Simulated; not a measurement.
**BNHS (doublet): one geometry, many settings at angle N2–B1–H4 = 105.9°**

Aim: run BNHS (doublet) at one geometry under a spread of methods and options, and see what each costs and gives.

Computed with an electronic-structure code, Gaussian basis. Level: the settings change from run to run.

12 further runs of the same task are left out: 1 for a mislabelled method, 9 that didn't finish, 2 set aside as unsound or not needed.

## Step 1: The geometry

The geometry derives from a PBE0/def2-TZVP stationary point (not a proven minimum). One angle is set to the value named; bond lengths are kept.

4 atoms, charge 0, spin multiplicity 2.

Atoms are counted from 1 here; the program's logs count them from 0.

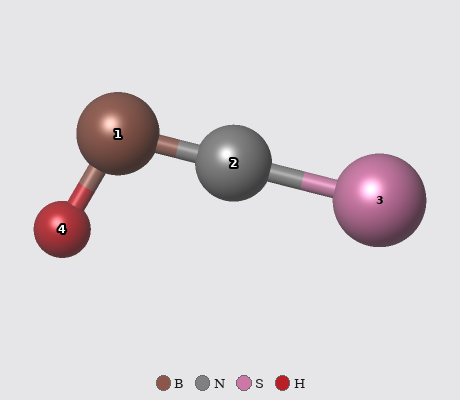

The structure; boron brown, nitrogen grey, sulfur pink, hydrogen red; atoms are numbered from 1 in the order of the file.

## Step 2: MP2 on ROHF/cc-pVDZ

Contents of in.yaml:

```yaml
crystal:
  periodic: [false, false, false]
  atoms:
    - {symbol: B, position_ang: [-1.143404, 0.000000, 1.482086]}
    - {symbol: N, position_ang: [-0.386830, 0.000000, 0.479899]}
    - {symbol: S, position_ang: [0.568271, 0.000000, -0.785265]}
    - {symbol: H, position_ang: [-0.438586, 0.000000, 2.415715]}
basis:
  gaussian: {orbitals: cc-pVDZ}
magnetization: {spin_polarized: false, initial_magnetization: 1}
correlation: {method: mp2, electrons: outside_noble_gas}
accuracy: high
```

Started as:

```console
> dft run in.yaml --threads 1 --pin off --events-out ev --progress --plain --max-ram 2393MiB
```

The log of the run:

```text
Functional definition: HF
  name "HF"
  cite "Fock, Z. Phys. 61, 126 (1930) doi:10.1007/BF01340294"
  parent pbe
  exchange = exact_x
  correlation = 0
1068 factors; integrals over basis functions are off by at most 3.5e-9 eV
mean field evaluation 1: about -12982.2505 eV, gradient 2.1e1 eV
mean field evaluation 2: about -12982.3381 eV, gradient 2.1e1 eV
mean field evaluation 4: about -12983.6363 eV, gradient 4.6e0 eV
mean field evaluation 8: about -12983.7375 eV, gradient 5.0e-1 eV
mean field evaluation 16: about -12983.7412 eV, gradient 1.1e-7 eV
mean field evaluation 32: about -12983.4762 eV, gradient 1.8e-6 eV
mean field evaluation 64: about -12983.7337 eV, gradient 9.6e-1 eV
mean field evaluation 96: about -12980.1127 eV, gradient 2.7e0 eV
mean field -12983.74115209 eV, -477.1436866435 hartree, gradient 1.4e-8 eV, S^2 0.750000; 7 other end points of the search recorded, 0 dependent functions left out
mean field evaluation 128: about -12984.1808 eV, gradient 1.3e-3 eV
unrestricted determinant -12984.18082082 eV, -477.1598441714 hartree, S^2 1.2967
7 core orbitals not correlated: weight in the atoms' cores, before any rotation towards them, 1.000 or more for the frozen orbitals, at most 0.000 for the correlated occupied ones
reference -12983.74115209 eV, -477.1436866435 hartree; 8, 7 occupied and 36, 37 virtual orbitals, 1068 factors
second order -10.02947703 eV of doubles, -0.07867103 eV of singles
Total energy: -12993.84930016 eV, -477.5151542334 hartree
```

Run time: 4.3 s. Hardware: 1 thread of Arm Neoverse N1, shared host.

## Step 3: HF/6-31G

Changes to in.yaml since step 2:

```diff
@@ -8,5 +8,7 @@
 basis:
-  gaussian: {orbitals: cc-pVDZ}
+  gaussian: {orbitals: 6-31G}
 magnetization: {spin_polarized: false, initial_magnetization: 1}
-correlation: {method: mp2, electrons: outside_noble_gas}
+hamiltonian: {xc: hf}
 accuracy: high
+scf: {lower_state_search: full}
+output: {orbitals: {seedname: orbitals}}
```

Launched as before.

The log of the run:

```text
Functional definition: HF
  name "HF"
  cite "Fock, Z. Phys. 61, 126 (1930) doi:10.1007/BF01340294"
  parent pbe
  exchange = exact_x
  correlation = 0
762 factors; integrals over basis functions are off by at most 3.8e-9 eV
mean field evaluation 1: about -12979.9771 eV, gradient 1.8e1 eV
mean field evaluation 2: about -12979.9853 eV, gradient 1.8e1 eV
mean field evaluation 4: about -12981.1201 eV, gradient 4.2e0 eV
mean field evaluation 8: about -12981.2073 eV, gradient 2.1e-3 eV
mean field evaluation 16: about -12981.0720 eV, gradient 1.9e0 eV
mean field evaluation 32: about -12981.0021 eV, gradient 6.0e-2 eV
mean field evaluation 64: about -12981.0152 eV, gradient 3.9e-1 eV
mean field evaluation 96: about -12981.1931 eV, gradient 6.8e-1 eV
mean field evaluation 128: about -12981.1968 eV, gradient 3.8e-1 eV
mean field evaluation 160: about -12981.1953 eV, gradient 5.4e-1 eV
mean field -12981.20727104 eV, -477.0505682322 hartree, gradient 4.1e-8 eV, S^2 0.750000; 9 other end points of the search recorded, 0 dependent functions left out
reference -12981.20727104 eV, -477.0505682322 hartree; 15, 14 occupied and 18, 19 virtual orbitals, 762 factors
Total energy: -12981.20727104 eV, -477.0505682322 hartree
```

It took 1.8 s on 1 thread of Arm Neoverse N1, shared host.

## Step 4: HF/cc-pVDZ

Changes to in.yaml since step 3:

```diff
@@ -8,7 +8,5 @@
 basis:
-  gaussian: {orbitals: 6-31G}
+  gaussian: {orbitals: cc-pVDZ}
 magnetization: {spin_polarized: false, initial_magnetization: 1}
 hamiltonian: {xc: hf}
-accuracy: high
-scf: {lower_state_search: full}
-output: {orbitals: {seedname: orbitals}}
+output: {forces: true, orbitals: {seedname: orbitals}}
```

Same command.

The log of the run:

```text
Functional definition: HF
  name "HF"
  cite "Fock, Z. Phys. 61, 126 (1930) doi:10.1007/BF01340294"
  parent pbe
  exchange = exact_x
  correlation = 0
505 factors; integrals over basis functions are off by at most 1.0e-3 eV
mean field evaluation 1: about -12982.2341 eV, gradient 2.1e1 eV
mean field evaluation 2: about -12982.3385 eV, gradient 2.1e1 eV
mean field evaluation 4: about -12983.6360 eV, gradient 4.6e0 eV
mean field evaluation 8: about -12983.7375 eV, gradient 5.0e-1 eV
mean field evaluation 16: about -12983.7411 eV, gradient 8.7e-6 eV
mean field evaluation 32: about -12983.6759 eV, gradient 3.0e-1 eV
mean field evaluation 64: about -12968.9031 eV, gradient 4.0e1 eV
mean field evaluation 96: about -12983.4973 eV, gradient 4.5e-1 eV
mean field -12983.74105721 eV, -477.1436831567 hartree, gradient 8.6e-6 eV, S^2 0.750000; 3 other end points of the search recorded, 0 dependent functions left out
the calculation of the forces begins
reference -12983.74105721 eV, -477.1436831567 hartree; 15, 14 occupied and 36, 37 virtual orbitals, 505 factors
Total energy: -12983.74105721 eV, -477.1436831567 hartree
Atom 0 at    -1.143404     0.000000     1.482086 Å, force     1.931546    -0.000000     0.118162 eV/Å
Atom 1 at    -0.386830     0.000000     0.479899 Å, force    -0.653837    -0.000000    -1.627769 eV/Å
Atom 2 at     0.568271     0.000000    -0.785265 Å, force     0.078861     0.000000    -0.618304 eV/Å
Atom 3 at    -0.438586     0.000000     2.415715 Å, force    -1.356570    -0.000000     2.127911 eV/Å
Dipole moment:     0.031536     0.000000     0.074157 e Å
```

It took 1.7 s on 1 thread of Arm Neoverse N1, shared host.

## Step 5: MP2 on UHF/cc-pVDZ

Changes to in.yaml since step 4:

```diff
@@ -9,4 +9,6 @@
   gaussian: {orbitals: cc-pVDZ}
-magnetization: {spin_polarized: false, initial_magnetization: 1}
-hamiltonian: {xc: hf}
-output: {forces: true, orbitals: {seedname: orbitals}}
+magnetization: {spin_polarized: true, initial_magnetization: 1}
+correlation: {method: mp2, electrons: outside_noble_gas}
+accuracy: high
+scf: {lower_state_search: off}
+output: {forces: true}
```

Launched as before.

The log of the run:

```text
Functional definition: HF
  name "HF"
  cite "Fock, Z. Phys. 61, 126 (1930) doi:10.1007/BF01340294"
  parent pbe
  exchange = exact_x
  correlation = 0
these checks for a lower state are left out or cut short: starts, cluster_reference, orbital_swaps, neighbouring_geometries, increment
1068 factors; integrals over basis functions are off by at most 3.5e-9 eV
mean field evaluation 1: about -12982.2678 eV, gradient 1.5e1 eV
mean field evaluation 2: about -12982.3557 eV, gradient 1.5e1 eV
mean field evaluation 4: about -12983.7655 eV, gradient 3.1e0 eV
mean field evaluation 8: about -12983.8839 eV, gradient 4.6e-1 eV
mean field evaluation 16: about -12984.1808 eV, gradient 3.2e-4 eV
mean field -12984.18082082 eV, -477.1598441714 hartree, gradient 2.3e-8 eV, S^2 1.296670; 0 other end points of the search recorded, 0 dependent functions left out
7 core orbitals not correlated: weight in the atoms' cores, before any rotation towards them, 1.000 or more for the frozen orbitals, at most 0.000 for the correlated occupied ones
reference -12984.18082082 eV, -477.1598441714 hartree; 8, 7 occupied and 36, 37 virtual orbitals, 1068 factors
second order -8.93566184 eV of doubles, -0.00000000 eV of singles
the calculation of the forces begins
Total energy: -12993.11648267 eV, -477.4882236874 hartree
Atom 0 at    -1.143404     0.000000     1.482086 Å, force     0.600696    -0.000000     1.029540 eV/Å
Atom 1 at    -0.386830     0.000000     0.479899 Å, force     0.640115     0.000000    -2.941142 eV/Å
Atom 2 at     0.568271     0.000000    -0.785265 Å, force    -0.207383     0.000000    -0.256525 eV/Å
Atom 3 at    -0.438586     0.000000     2.415715 Å, force    -1.033428     0.000000     2.168126 eV/Å
Dipole moment:     0.111630     0.000000    -0.019388 e Å
Checks for a lower state left out: starts, cluster_reference, orbital_swaps, neighbouring_geometries, increment
```

Run time: 4.3 s. Hardware: 1 thread of Arm Neoverse N1, shared host.

From the report: ⟨S²⟩ of the determinant 1.297 (pure doublet: 0.75). The determinant is far from a pure spin state, so its energy mixes those of several spin states (harmless only where they are near-degenerate, as at dissociation).

## Step 6: HF/6-31G

Contents of in.yaml:

```yaml
crystal:
  periodic: [false, false, false]
  atoms:
    - {symbol: B, position_ang: [-1.143404, 0.000000, 1.482086]}
    - {symbol: N, position_ang: [-0.386830, 0.000000, 0.479899]}
    - {symbol: S, position_ang: [0.568271, 0.000000, -0.785265]}
    - {symbol: H, position_ang: [-0.438586, 0.000000, 2.415715]}
basis:
  gaussian: {orbitals: 6-31G}
magnetization: {spin_polarized: false, initial_magnetization: 1}
hamiltonian: {xc: hf}
output: {orbitals: {seedname: orbitals}}
```

Launched as before.

The log of the run:

```text
Functional definition: HF
  name "HF"
  cite "Fock, Z. Phys. 61, 126 (1930) doi:10.1007/BF01340294"
  parent pbe
  exchange = exact_x
  correlation = 0
430 factors; integrals over basis functions are off by at most 2.5e-4 eV
mean field evaluation 1: about -12979.8749 eV, gradient 1.8e1 eV
mean field evaluation 2: about -12979.9787 eV, gradient 1.8e1 eV
mean field evaluation 4: about -12981.1166 eV, gradient 4.2e0 eV
mean field evaluation 8: about -12981.2060 eV, gradient 2.7e-1 eV
mean field evaluation 16: about -12981.2070 eV, gradient 7.0e-6 eV
mean field evaluation 32: about -12981.1623 eV, gradient 2.3e-1 eV
mean field evaluation 64: about -12980.9142 eV, gradient 3.4e0 eV
mean field -12981.20704114 eV, -477.0505597837 hartree, gradient 7.0e-6 eV, S^2 0.750000; 3 other end points of the search recorded, 0 dependent functions left out
reference -12981.20704114 eV, -477.0505597837 hartree; 15, 14 occupied and 18, 19 virtual orbitals, 430 factors
Total energy: -12981.20704114 eV, -477.0505597837 hartree
```

Run time: 0.72 s. Hardware: 1 thread of Arm Neoverse N1, shared host.

(Continued in part 2 of 2.)
